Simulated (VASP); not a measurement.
**Run report: Pr, core levels calculation (part 1 of 2)**

System: Pr (Im-3m, 2 atoms in the cell).
Method: Kohn-Sham DFT of a periodic cell, PBE with D3(BJ), VASP PAW PBE potentials, semicore, spin-polarised (VASP 6.6.1).

The structure derives from a Materials Project entry.

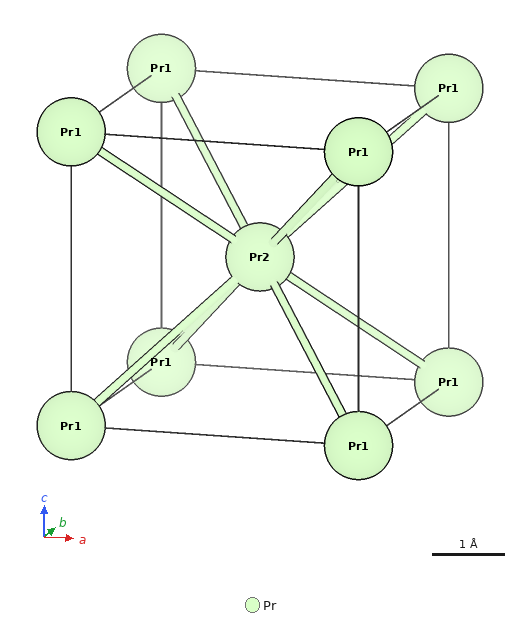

*The structure as given in the input (ball-and-stick view of the cell of the calculation, seen slightly off an axis; atoms are numbered from 1 in the order of the input).*

### Summary

```json
{"quantity": "outcome", "value": "converged"}
{"quantity": "space group (tolerance 0.01 Å)", "value": "Im-3m (229)"}
{"quantity": "electrons treated", "value": "22"}
{"quantity": "free energy", "value": "−9.9517 eV"}
{"quantity": "dispersion energy", "value": "−0.7334 eV"}
{"quantity": "Fermi energy of the self-consistent step", "value": "3.432 eV"}
{"quantity": "gap on the k-point mesh", "value": "none (metallic)"}
{"quantity": "net moment of the cell (fixed by the input)", "value": "0.00 μB"}
{"quantity": "pressure", "value": "−2.05 GPa"}
{"quantity": "largest force (length of the vector)", "value": "under 0.001 eV/Å"}
{"quantity": "hardware", "value": "1 thread of Intel Xeon (Sapphire Rapids), 128 GiB of memory available, shared host"}
```

### Notes

Settings chosen away from the usual ones: LREAL set to Auto; ENCUT set to 350. The settings depart from the standard set-up of this series, which can bear on the numbers.

### INCAR
```
ALGO     = Fast           # electronic algorithm
EDIFF    = 1E-7           # SCF threshold, eV
ENCUT    = 350            # plane-wave cutoff, eV
GGA      = PE             # functional
ICORELEVEL= 1            
ISIF     = 2              # what is computed and relaxed
ISMEAR   = 0              # smearing method
ISPIN    = 2              # spin polarisation
IVDW     = 12             # dispersion correction
LASPH    = T              # aspherical terms in the spheres
LCHARG   = F              # write CHGCAR
LMAXMIX  = 6              # l up to which the mixer works
LORBIT   = 11             # projections on sites
LREAL    = Auto         
LWAVE    = F              # write WAVECAR
MAGMOM   = 2 -2           # initial moments
NELM     = 150            # most SCF steps
NUPDOWN  = 0              # fixed moment
PREC     = Accurate       # precision mode
SIGMA    = 0.05           # smearing width, eV
```

### KPOINTS
```
k-points
0
Gamma
  6 6 6
```

### POSCAR
```
Pr
1.0
    4.1947443086      0.0000000000      0.0000000000
    0.0000000000      4.1947443086      0.0000000000
    0.0000000000      0.0000000000      4.1947443086
Pr
2
Cartesian
    0.0000000000      0.0000000000      0.0000000000
    2.0973721543      2.0973721543      2.0973721543
```

Launched with:
```bash
cat potpaw_PBE.64/Pr_3/POTCAR > POTCAR
mpirun -np 1 vasp_std > vasp.out
```

### OSZICAR
```
N       E                     dE             d eps       ncg     rms          rms(c)
DAV:   1     0.132536218262E+03    0.13254E+03   -0.87953E+03  1200   0.995E+02
DAV:   2    -0.167770110204E+01   -0.13421E+03   -0.13285E+03  1494   0.268E+02
DAV:   3    -0.844482917501E+01   -0.67671E+01   -0.66396E+01  2278   0.464E+01
DAV:   4    -0.854306452195E+01   -0.98235E-01   -0.98036E-01  1425   0.545E+00
DAV:   5    -0.854512605692E+01   -0.20615E-02   -0.20615E-02  1784   0.609E-01    0.914E+00
RMM:   6    -0.911885991299E+01   -0.57373E+00   -0.51418E-01  1260   0.540E+00    0.341E+00
RMM:   7    -0.921100832067E+01   -0.92148E-01   -0.48962E-01  1411   0.426E+00    0.177E+00
RMM:   8    -0.921649640994E+01   -0.54881E-02   -0.24309E-01  1602   0.309E+00    0.796E-01
RMM:   9    -0.921682141091E+01   -0.32500E-03   -0.47346E-02  1609   0.123E+00    0.201E-01
RMM:  10    -0.921768543809E+01   -0.86403E-03   -0.88508E-03  1734   0.438E-01    0.166E-01
RMM:  11    -0.921798588551E+01   -0.30045E-03   -0.66979E-03  1591   0.421E-01    0.932E-02
RMM:  12    -0.921822849196E+01   -0.24261E-03   -0.20215E-03  1632   0.216E-01    0.664E-02
RMM:  13    -0.921830435550E+01   -0.75864E-04   -0.68592E-04  1615   0.113E-01    0.194E-02
RMM:  14    -0.921833369183E+01   -0.29336E-04   -0.31564E-04  1794   0.578E-02    0.162E-02
RMM:  15    -0.921834108633E+01   -0.73945E-05   -0.13127E-04  1679   0.579E-02    0.527E-03
RMM:  16    -0.921834877335E+01   -0.76870E-05   -0.70745E-05  1810   0.251E-02    0.541E-03
RMM:  17    -0.921835163301E+01   -0.28597E-05   -0.19864E-05  1651   0.162E-02    0.242E-03
RMM:  18    -0.921835332986E+01   -0.16968E-05   -0.12527E-05  1682   0.137E-02    0.352E-03
RMM:  19    -0.921835342508E+01   -0.95229E-07   -0.46341E-06  1395   0.804E-03    0.396E-04
RMM:  20    -0.921835383178E+01   -0.40670E-06   -0.33051E-06  1251   0.476E-03    0.524E-04
RMM:  21    -0.921835392771E+01   -0.95922E-07   -0.10508E-06   930   0.305E-03    0.524E-04
RMM:  22    -0.921835400497E+01   -0.77267E-07   -0.72614E-07   856   0.236E-03
   1 F= -.99517284E+01 E0= -.99473300E+01  d E =-.879698E-02  mag=     0.0000
```

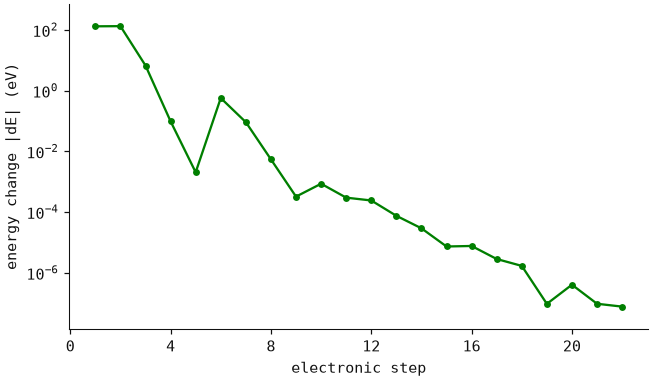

*Convergence of the self-consistent field: energy change |dE| against the electronic step.*

It takes 22 electronic steps. The density is held fixed in the first few steps, and dE rises again when its update begins.

### Parts of OUTCAR
```
EDIFF = 1E-7
   ENCUT = 350
   GGA = PE
   ISIF = 2
   ISMEAR = 0
   ISPIN = 2
   IVDW = 12
   LASPH = T
   LORBIT = 11
   LREAL = Auto
   NELM = 150
   NUPDOWN = 0
   PREC = Accurate
 IVDW          = 12
 VDW_S6        =  1.00000000  s6, scaling of the dipole-dipole dispersion
 VDW_S8        =  0.78750002  s8, scaling of the dipole-quadrupole dispersion
 VDW_A1        =  0.42890000  a1, scaling of the critical radii
 VDW_A2        =  4.44070005  a2, offset of the critical radii
 VDW_RADIUS    = 50.20216178  two-body interaction cutoff (in Angstroms)
 VDW_CNRADIUS  = 21.16708996  CN, coordination number cutoff (in Angstroms)

 ion  position               nearest neighbor table
   1  0.000  0.000  0.000-   2 3.63   2 3.63   2 3.63   2 3.63   2 3.63   2 3.63   2 3.63   2 3.63

   2  0.500  0.500  0.500-   1 3.63   1 3.63   1 3.63   1 3.63   1 3.63   1 3.63   1 3.63   1 3.63

  LATTYP: Found a simple cubic cell.
 ALAT       =     4.1947443086

  Lattice vectors:

 A1 = (   4.1947443086,   0.0000000000,   0.0000000000)
 A2 = (   0.0000000000,   4.1947443086,   0.0000000000)
 A3 = (   0.0000000000,   0.0000000000,   4.1947443086)

Analysis of symmetry for initial positions (statically):
=====================================================================
 Subroutine PRICEL returns following result:

  LATTYP: Found a body centered cubic cell.
 ALAT       =     4.1947443086

  Lattice vectors:

 A1 = (   2.0973721543,   2.0973721543,  -2.0973721543)
 A2 = (  -2.0973721543,   2.0973721543,   2.0973721543)
 A3 = (   2.0973721543,  -2.0973721543,   2.0973721543)

   2 primitive cells build up your supercell.

 Routine SETGRP: Setting up the symmetry group for a
 simple cubic supercell.

 Subroutine GETGRP returns: Found 48 space group operations
 (whereof 48 operations were pure point group operations)
 out of a pool of 48 trial point group operations.

The static configuration has the point symmetry O_h .

Analysis of symmetry for dynamics (positions and initial velocities):
=====================================================================
 Subroutine PRICEL returns following result:

  LATTYP: Found a body centered cubic cell.
 ALAT       =     4.1947443086

  Lattice vectors:

 A1 = (   2.0973721543,   2.0973721543,  -2.0973721543)
 A2 = (  -2.0973721543,   2.0973721543,   2.0973721543)
 A3 = (   2.0973721543,  -2.0973721543,   2.0973721543)

   2 primitive cells build up your supercell.

 Routine SETGRP: Setting up the symmetry group for a
 simple cubic supercell.

 Subroutine GETGRP returns: Found 48 space group operations
 (whereof 48 operations were pure point group operations)
 out of a pool of 48 trial point group operations.

The dynamic configuration has the point symmetry O_h .

Analysis of structural, dynamic, and magnetic symmetry:
=====================================================================
 Subroutine PRICEL returns following result:

  LATTYP: Found a body centered cubic cell.
 ALAT       =     4.1947443086

  Lattice vectors:

 A1 = (   2.0973721543,   2.0973721543,  -2.0973721543)
 A2 = (  -2.0973721543,   2.0973721543,   2.0973721543)
 A3 = (   2.0973721543,  -2.0973721543,   2.0973721543)

   2 primitive cells build up your supercell.

 Routine SETGRP: Setting up the symmetry group for a
 simple cubic supercell.

 Subroutine GETGRP returns: Found 48 space group operations
 (whereof 48 operations were pure point group operations)
 out of a pool of 48 trial point group operations.

The overall configuration has the point symmetry O_h .

 Subroutine INISYM returns: Found 48 space group operations
 (whereof 48 operations are pure point group operations),
 and found     2 'primitive' translations

----------------------------------------------------------------------------------------

                                     Primitive cell

  volume of cell :      36.9051

  direct lattice vectors                    reciprocal lattice vectors
     2.097372154  2.097372154 -2.097372154     0.238393553  0.238393553  0.000000000
    -2.097372154  2.097372154  2.097372154    -0.000000000  0.238393553  0.238393553
     2.097372154 -2.097372154  2.097372154     0.238393553  0.000000000  0.238393553

  length of vectors
     3.632755134  3.632755134  3.632755134     0.337139396  0.337139396  0.337139396

  position of ions in fractional coordinates (direct lattice)
     0.000000000  0.000000000  0.000000000

  ion indices of the primitive-cell ions
   primitive index   ion index
                 1           1

----------------------------------------------------------------------------------------

 KPOINTS: k-points

Automatic generation of k-mesh.
 Grid dimensions read from file:
 generate k-points for:    6    6    6

 Generating k-lattice:

  Cartesian coordinates                     Fractional coordinates (reciprocal lattice)
     0.039732259  0.000000000  0.000000000     0.166666667  0.000000000  0.000000000
     0.000000000  0.039732259  0.000000000     0.000000000  0.166666667  0.000000000
     0.000000000  0.000000000  0.039732259     0.000000000  0.000000000  0.166666667

  Length of vectors
     0.039732259  0.039732259  0.039732259

  Shift w.r.t. Gamma in fractional coordinates (k-lattice)
     0.000000000  0.000000000  0.000000000

 Subroutine IBZKPT returns following result:
 ===========================================

 Found     20 irreducible k-points:

 Following reciprocal coordinates:
            Coordinates               Weight
  0.000000  0.000000  0.000000      1.000000
  0.166667  0.000000  0.000000      6.000000
  0.333333  0.000000  0.000000      6.000000
  0.500000  0.000000  0.000000      3.000000
  0.166667  0.166667  0.000000     12.000000
  0.333333  0.166667  0.000000     24.000000
  0.500000  0.166667  0.000000     12.000000
  0.333333  0.333333  0.000000     12.000000
  0.500000  0.333333  0.000000     12.000000
  0.500000  0.500000  0.000000      3.000000
  0.166667  0.166667  0.166667      8.000000
  0.333333  0.166667  0.166667     24.000000
  0.500000  0.166667  0.166667     12.000000
  0.333333  0.333333  0.166667     24.000000
  0.500000  0.333333  0.166667     24.000000
  0.500000  0.500000  0.166667      6.000000
  0.333333  0.333333  0.333333      8.000000
  0.500000  0.333333  0.333333     12.000000
  0.500000  0.500000  0.333333      6.000000
  0.500000  0.500000  0.500000      1.000000
```
